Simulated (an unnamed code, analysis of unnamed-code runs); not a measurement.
# The self-interstitial Sr_i (6-fold void) in SrAl2S4 (Cccm) at charge +2, part 2 of 2

One charge state (+2) of a self-interstitial in SrAl2S4 (Cccm), run in a cell of 56 host atoms with 1 Sr put in.

unnamed code; plane-wave PAW DFT, PBEsol; relaxation and single points of a defect supercell at fixed charge in a uniform background.

So far: Set-up; Geometry, PBEsol.

### Step 3. Single point

Level of this step: plane-wave PAW DFT, PBEsol; single point of a charged defect supercell on the structure relaxed with PBEsol (unnamed code).

This run also reports how far each state near the gap is spread.

qp2.point/input.yaml

```yaml
crystal:
  checkpoint: "../qp2.relax_smeared.run"
  host: checkpoint
total_charge: 2
basis:
  ecutwfc: 420
  xc_grid: 2
hamiltonian:
  xc: pbesol
kpoints:
  mp_grid: { grid: [1, 1, 1] }
scf:
  occupations: { method: fermi_dirac, width: 0.01 }
  max_iter: 80
output:
  forces: true
  eigenvalues: true
  charged_corrections:
    epsilon: [5.15, 4.65, 4.64]
    static_epsilon: [9.32, 8.46, 7.92]
    defect_position: [0.110877, 0.110877, 0.889123]
  eigenstates: { localisation: true }
  populations: true
  band_densities: [{ bands: [v1, v1] }, { bands: [c1, c1] }]
  write_density: true
  write_potential: true
  volumetric_format: npy
  elf: true
checkpoint:
  read: "../qp2.relax_smeared.run"
  write: "../qp2.point.run"
  compress: false
  write_wavefunctions: false
  write_every: 100000
```

The run is started by

```console
$ dft run input.yaml --threads 4 --pin off --max-ram 7536MiB --backend cpu --events-out ev --progress --plain --runs-dir out
```

Numbers of over 12 decimals in the logs are rounded to 6 here.

The log of the run:

```text
[...]
Warning: at least one further symmetry operation maps every atom of the structure, as the run holds it, onto an atom to within 2.14e-5 (fractional), and is not used: no operation is sought that the atoms, as the run holds them, miss by more than 2.00e-5, [...]
crystal.checkpoint: the structure is that of <dir>, a `relax` run, at its step 6: its result, under pbesol at a charge of 2 e; 57 atoms read, 0 with a starting moment; crystal.structure_sha256 for this input is
[...]
Crystal: 57 atoms, lattice volume = 1277.713 Å³
Basis set: ecut = 420 eV, 24919 PW (Γ), exchange–correlation on 200×162×160 points (8 copies of the dense FFT grid, shifted against one another)
Bands: 221, of which v1, the nominal top of the filled ones, is band 164 counted from 1 (163 counted from 0)
Symmetry: 1 space group operations
[...]
k-points: 1
[...]
SCF iter   1: F=—  HF=-68237.262217 eV  |F-HF|=—  |Δ(HF+E_count)|=         —  Δρ=1.43e-6  dr2=3.23e-8  ethr=3.12e-11  ⟨swp⟩=4.0  Hψ=537  notcnv=0
[...]
SCF iter   2: F=-68237.262217 eV  HF=-68237.262217 eV  |F-HF|=2.75e-8  |Δ(HF+E_count)|=   2.66e-8  Δρ=8.39e-7  dr2=1.19e-8  ethr=9.85e-12  ⟨swp⟩=8.0  Hψ=1279  notcnv=0
SCF 1 converged in 2 iterations: F = -68237.262217 eV  dr2 = 1.19e-8
[...]
SCF converged after 2 iterations
Free energy (F): -68237.262217 eV
[...]
Internal energy: -68237.262217 eV  (E = F + TS)
E sigma→0 (E₀):  -68237.262217 eV
Fermi energy:    6.323497 eV
[...]
--- Forces (eV/Å), atoms counted from 1 ---
  atom   1  Sr     0.00003695    -0.00050224     0.00021158
  atom   2  Sr    -0.00137882     0.00009101    -0.00014923
  [... 6 atoms left out ...]
  atom   9  Al    -0.00058545     0.00003011    -0.00122900
  [... 17 atoms left out ...]
  atom  27  S     -0.00017509    -0.00042882    -0.00032327
  [... 2 atoms left out ...]
  atom  30  S      0.00016928     0.00036802    -0.00037802
  [... 3 atoms left out ...]
  atom  34  S      0.00049619    -0.00060281     0.00035438
  [... 3 atoms left out ...]
  atom  38  S     -0.00033991     0.00061992     0.00047286
  [... 3 atoms left out ...]
  atom  42  S      0.00004100    -0.00065886    -0.00042080
  [... 1 atom left out ...]
  atom  44  S      0.00035307     0.00065858    -0.00030519
  atom  45  S      0.00023603    -0.00070943     0.00057524
  atom  46  S     -0.00023325     0.00071983     0.00095264
  [... 10 atoms left out ...]
  atom  57  Sr     0.00028128    -0.00001805    -0.00002979
  max |Σ_I F_I| component: 1.42e-5 eV/Å
[...]
F Makov-Payne    = n/a  (the rows are of the electrons' constant alone; dft place-levels tells what screens the charge)
[...]
--- Band table (eV) ---
[...]
--- Löwdin populations: 57 sites ---
  site symbol       q [e]
     0     Sr      8.3034
     1     Sr      8.3188
  [... 6 atoms left out ...]
     8     Al      2.4743
  [... 17 atoms left out ...]
    26      S      6.5928
  [... 2 atoms left out ...]
    29      S      6.5928
  [... 3 atoms left out ...]
    33      S      6.5928
  [... 3 atoms left out ...]
    37      S      6.5928
  [... 3 atoms left out ...]
    41      S      6.5924
  [... 1 atom left out ...]
    43      S      6.5924
    44      S      6.5924
    45      S      6.5923
  [... 10 atoms left out ...]
    56     Sr      8.3485
  spilling = 0.012348 (of n_electrons = 328.000000)
--- Band densities, each state counted as filled ---
  window                                       electrons  max residual (eV)  cut levels
  bands: [v1, v1]                               2.000000             1.1e-9           0
  bands: [c1, c1]                               2.000000             4.2e-5           0
```

Wall time 6.1 s (4 threads of Arm Neoverse V2, shared host); peak memory 1.3 GiB; 22 s of CPU time.

States next to the filling edge at the first k-point, on the run's own zero (eigenstates.tsv). The participation number counts the atoms that a state is spread over, of 57; bands count from 0.

| spin | band | energy (eV) | occupation | participation | largest share on | share |
| --- | --- | --- | --- | --- | --- | --- |
| both | 158 | 4.516 | 2.00 | 41.4 | S49 | 0.03 |
| both | 159 | 4.580 | 2.00 | 37.0 | S49 | 0.04 |
| both | 160 | 4.643 | 2.00 | 36.3 | S28 | 0.04 |
| both | 161 | 4.690 | 2.00 | 37.4 | S49 | 0.04 |
| both | 162 | 4.717 | 2.00 | 37.3 | S28 | 0.04 |
| both | 163 | 4.720 | 2.00 | 37.6 | S36 | 0.03 |
| both | 164 | 7.921 | 0.00 | 10.1 | Sr57 | 0.21 |
| both | 165 | 8.663 | 0.00 | 40.7 | Sr6 | 0.06 |
| both | 166 | 8.732 | 0.00 | 53.5 | Sr57 | 0.03 |
| both | 167 | 8.862 | 0.00 | 41.5 | Sr5 | 0.06 |
| both | 168 | 8.929 | 0.00 | 46.3 | Sr57 | 0.03 |

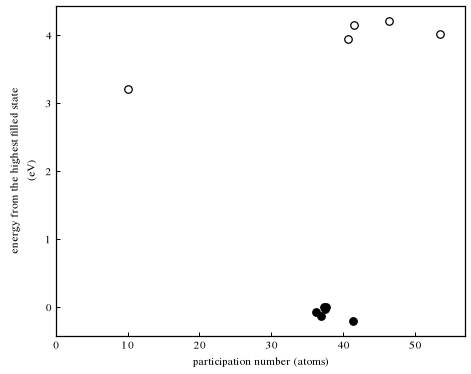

States next to the filling edge at the first k-point: energy against spread. Filled marks are occupied, open marks empty.

Under PBEsol at the zone centre alone, the highest filled state is spread over 38 of 57 atoms, and the lowest empty one, 3.20 eV above it, is spread over 10 of 57 atoms.

Löwdin populations of the atoms near the centre, and their excess over far atoms of the same element, which can also hold differences between inequivalent host sites (the log counts sites from 0):

```
atom  distance from the centre (Å)  electrons  excess
Sr57                          0.29      8.348   0.047
 S30                          2.86      6.593   0.039
 S27                          2.86      6.593   0.039
 S45                          2.97      6.592   0.039
 S46                          2.97      6.592   0.039
 S42                          3.13      6.592   0.039
 S44                          3.14      6.592   0.039
 S34                          3.32      6.593   0.039
```

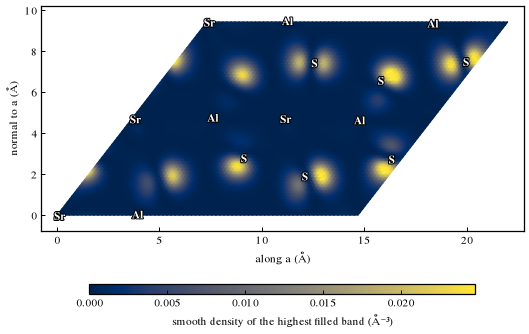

Smooth density of the highest filled band in the ac plane at fractional y = 0.111, through the centre, with atoms of Sr and Al and S within 0.45 Å of it.

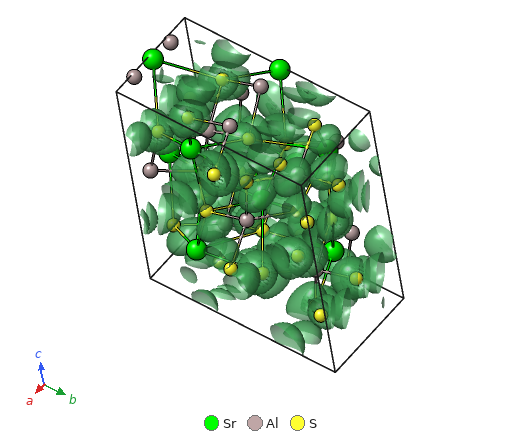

Surface of smooth density of the highest filled band = 0.0039 Å⁻³, which holds about 70 % of the integral of its size. Bonds to atoms that aren't drawn are left out.

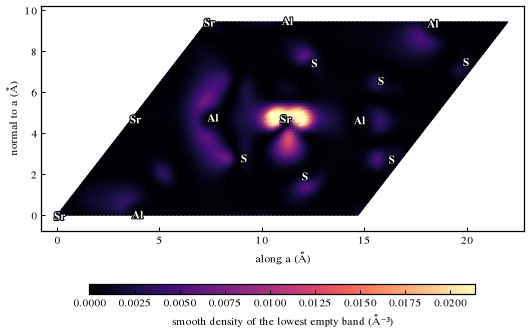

Smooth density of the lowest empty band in the ac plane at fractional y = 0.111, through the centre, with atoms of Sr and Al and S within 0.45 Å of it.

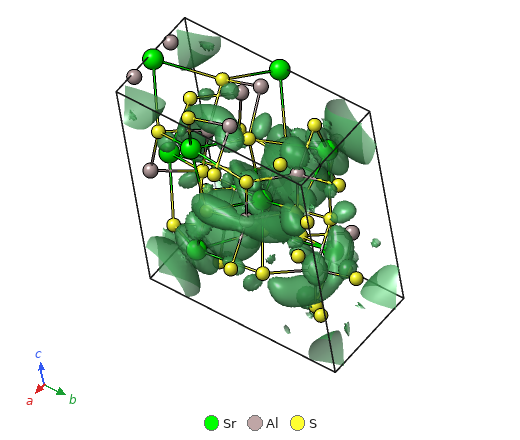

Surface of smooth density of the lowest empty band = 0.003 Å⁻³, which holds about 70 % of the integral of its size. Bonds to atoms that aren't drawn are left out.

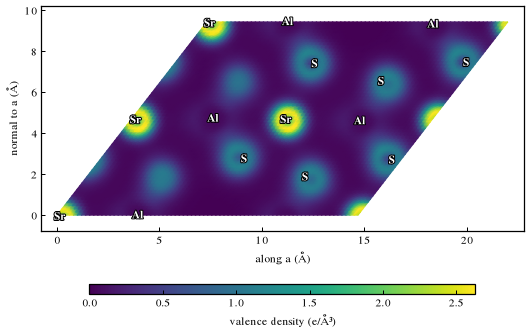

Valence density in the ac plane at fractional y = 0.111, through the centre, with atoms of Sr and Al and S within 0.45 Å of it. It is the smooth field of the valence electrons, not physical close to the nuclei.

From the caveats of place-levels on the PBEsol run of this state at the zone centre alone, each cut to its opening words:

- charge +2: it parts from the run at its places by a charge that spreads by about 4 Å along one vector (1.6 Å or more is wide), by its potential at epsilon [5.15, 4.65, [...]
- charge +2: its only k-point is the zone centre, where a defect's energies can be off by tenths of an eV or more
- charge +2: its displacements don't fall off away from the defect: farther atoms stand 0.071 Å off the host's places

### Step 4. Summary of results

```
charge                                                                 : +2
total moment                                                           : none, the run has no spin polarisation
energy gained in the first finished relaxation of this state as set up : 2.32 eV, from the start as set up
largest displacement from the places given at the start                : 0.57 Å
neighbours of Sr57                                                     : S 3.04, S 3.04, S 3.04, S 3.04, S 3.09, S 3.09, S 3.09, S 3.09 Å
highest filled state at the first k-point                              : spread over 38 of 57 atoms
lowest empty state at the first k-point                                : 3.20 eV above it, spread over 10 of 57 atoms
```

**Reading.** At charge +2 the cell relaxes by 2.32 eV from its start (a figure that depends in part on that start) in its first finished relaxation; after the last one (PBEsol) atoms stand up to 0.57 Å from the places given at the start; at the first k-point the highest filled state is spread over 38 of 57 atoms and the lowest empty one lies 3.20 eV above it. place-levels (PBEsol) holds charge +2 at 0 μB, and puts (+2/+1) at 2.49 eV above the valence top, with a gap of 3.80 eV. The energy fell by 2.317 eV from the randomly displaced start; against the sites as typed, Sr3 ends farthest off, by 0.57 Å, once the mean shift is taken out. Against a neutral run at the same places, place-levels reads the difference in charge as wide (3.99 Å where it is widest against the cell, wide from 1.60 Å); the carrier so read can be that of either run. Limits: sampling at the zone centre alone can move energies of charged and open-shell states by tenths of an eV or more in cells of this size; PBEsol makes the gap too small and tends to spread out bound carriers.

[Logs are printed without paths, hosts, clocks, repeated set-up lines and the standing remarks that a program may print on its own settings, such as how far it seeks lower states.]

[Hosts, paths, dates, database ids (printed as entryN), source tags and the programs' standing remarks are cut or masked in the printed files.]

[A defect's name tells the site on which it was built; relaxed atoms can leave that site.]

[For some hosts the program warned that the k-mesh of the response run may be too coarse for force constants and the static dielectric constant; such warnings are not shown here.]
